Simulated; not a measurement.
# How the atoms of LiAl₃ vibrate

LiAl₃ in the cubic space group Pm3̄m, a = 3.961 Å. The arrows show how the atoms move in three of the vibrations at the zone centre; half a period later all arrows turn round. Modes computed with LDA by linear response (a plane-wave cutoff of 420 eV and 8 × 8 × 8 k-points).

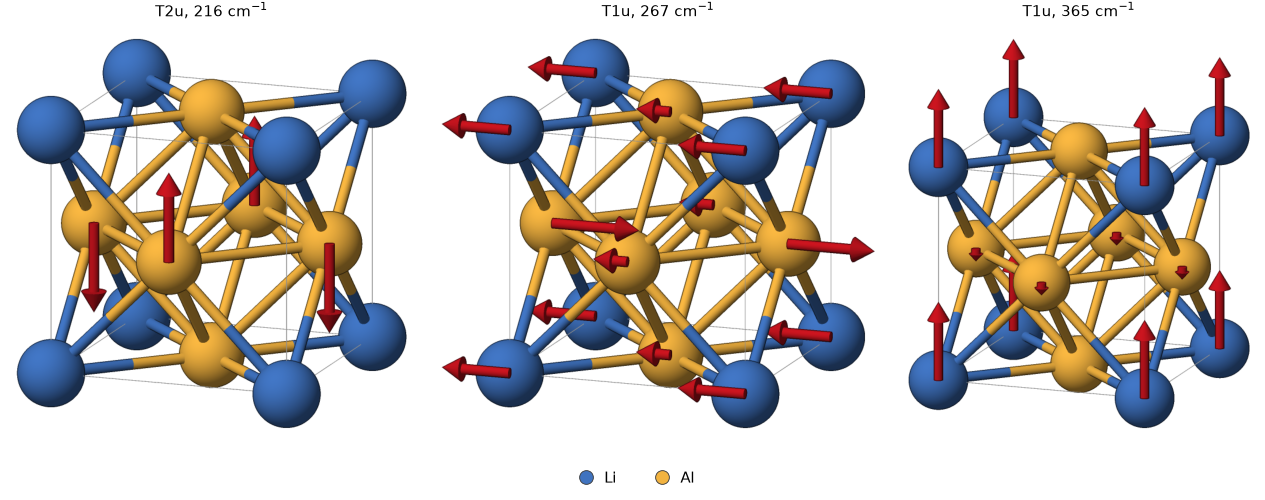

- The T2u mode at 216 cm⁻¹ is threefold, so the motion can also point elsewhere; in it the Li atom stays at rest and the Al atoms move.
- The T1u mode at 267 cm⁻¹ is threefold, so the motion can also point elsewhere; in it Al has 89 % of the kinetic energy.
- The T1u mode at 365 cm⁻¹ is threefold, so the motion can also point elsewhere; in it Li has 81 % of the kinetic energy.

The structure is taken as given: this run doesn't tell whether it is the form that the compound takes at room conditions.

Run time: 8.5 s on 4 threads of Arm Neoverse V1, shared host (DFPT phonons, LDA, LiAl3, 4 atoms, k-mesh 8×8×8, cutoff 420 eV).
